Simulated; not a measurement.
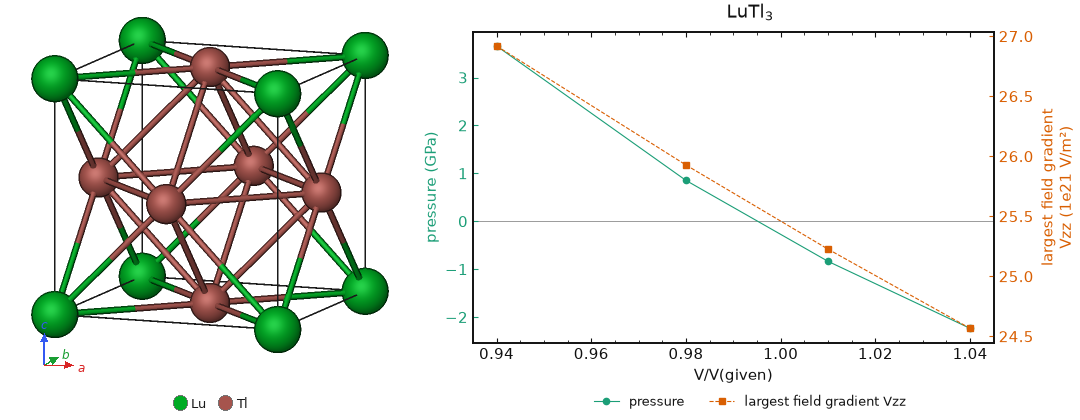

The picture above shows the pressure and largest field gradient Vzz against V/V(given) for LuTl₃, space group Pm-3m (No. 221). The conventional cell is drawn beside the plot.

Cell as given: a = 4.653 Å, b = 4.653 Å, c = 4.653 Å, α = 90.00°, β = 90.00°, γ = 90.00°; 4 atoms.

Computed with an electronic-structure code: periodic Kohn-Sham DFT of a crystal at fixed atoms, scaled to the stated factor times the given cell; pressure positive in compression. Level: PBEsol, no spin-orbit coupling.

method all-electron PAW; relativity scalar; k mesh 7×7×7; occupations Fermi–Dirac; smearing width 0.08 eV; nucleus Gaussian.

V(given) is 25.18 Å³/atom.

Read off the course of the pressure.

It falls from 3.659 GPa at V/V(given) 0.94 to −2.236 GPa at 1.04, and changes sign near 1.00.

How does the largest field gradient Vzz vary with V/V(given)?

It falls from 26.919 1e21 V/m² at V/V(given) 0.94 to 24.566 1e21 V/m² at 1.04.

Caveats: field gradient without spin-orbit coupling on heavy atoms; no gap: field gradients move with the k mesh; no spin-orbit coupling on heavy atoms.

The computed values:

```
V/V(given)  pressure (GPa)  largest field gradient Vzz (1e21 V/m²)
      0.94           3.659                                  26.919
      0.98           0.852                                  25.927
      1.01          -0.837                                  25.226
      1.04          -2.236                                  24.566
```

Time and hardware: 4 timed runs behind this (inputs of 4 atoms) took 29 to 30 s of wall time each, on one thread of Arm Neoverse N1. Launch command: `dft run input.yaml --threads 1 --pin off --max-ram 4096MiB --backend cpu --events-out ev --progress --plain --runs-dir out`. The hosts were shared with other jobs. The program was a development build.
